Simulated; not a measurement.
# Phonon branches of AlAs

AlAs (space group F4̄3m, No. 216); a = 5.734 Å. The phonons were computed with PBE in Quantum ESPRESSO and phonopy from the forces in 3 × 3 × 3 supercells with displaced atoms (a plane-wave cutoff of 544 eV and 6 × 6 × 6 k-points for the unit cell), at the computed lattice constants. Acoustic and optical branches have colours of their own. The density of states is smoothed a little.

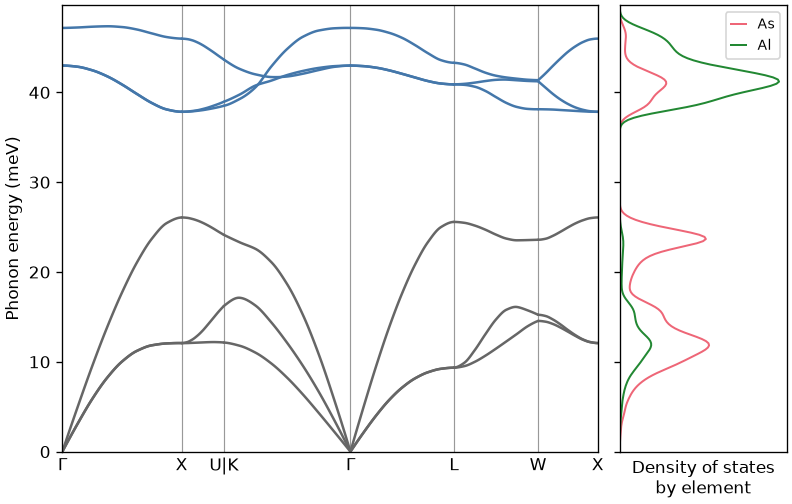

With two atoms in the primitive cell there are six branches, three of them acoustic. On the lines shown the spectrum ends at 47.4 meV, between Γ and X, about 37 % of the way from Γ. A gap from 26.1 to 37.8 meV parts the acoustic from the optical branches. Under the gap As carries about 80 % of the kinetic energy, over it Al carries about 80 %. The zero-point energy comes to 42.6 meV per atom. Close to Γ the long-range electric field of the longitudinal optical vibrations matters: towards X the highest mode starts at 47.2 meV, while without that field no zone-centre mode would lie above 43.0 meV.

Wall times in the study that this comes from, which may hold more runs than are used here (PBE, AlAs, cutoff 40 Ry), on shared hosts:

| program | run | atoms | k-mesh | supercell | hardware | wall time |
| --- | --- | --- | --- | --- | --- | --- |
| Quantum ESPRESSO's pw.x | SCF | 2 | 6×6×6 | – | 8 MPI ranks of Arm Neoverse V2 | 1.4 s |
| Quantum ESPRESSO's pw.x | cell relaxation | 2 | 8×8×8 | – | 8 MPI ranks of Arm Neoverse V2 | 5.8 s |
| Quantum ESPRESSO's pw.x | SCF | 2 | 8×8×8 | – | 8 MPI ranks of Arm Neoverse V2 | 2.2 s |
| Quantum ESPRESSO's ph.x | phonons by linear response | 2 | 8×8×8 | – | 8 MPI ranks of Arm Neoverse V2 | 17 s |
| Quantum ESPRESSO's pw.x | SCF | 54 in the unit cell | 2×2×2 | 3×3×3 | 4 MPI ranks of Arm Neoverse V2 | 14 min |

Each time is that of one step. Some steps read the files of earlier runs, which need not all be listed here.

[This study's Quantum ESPRESSO runs used version 7.5.]
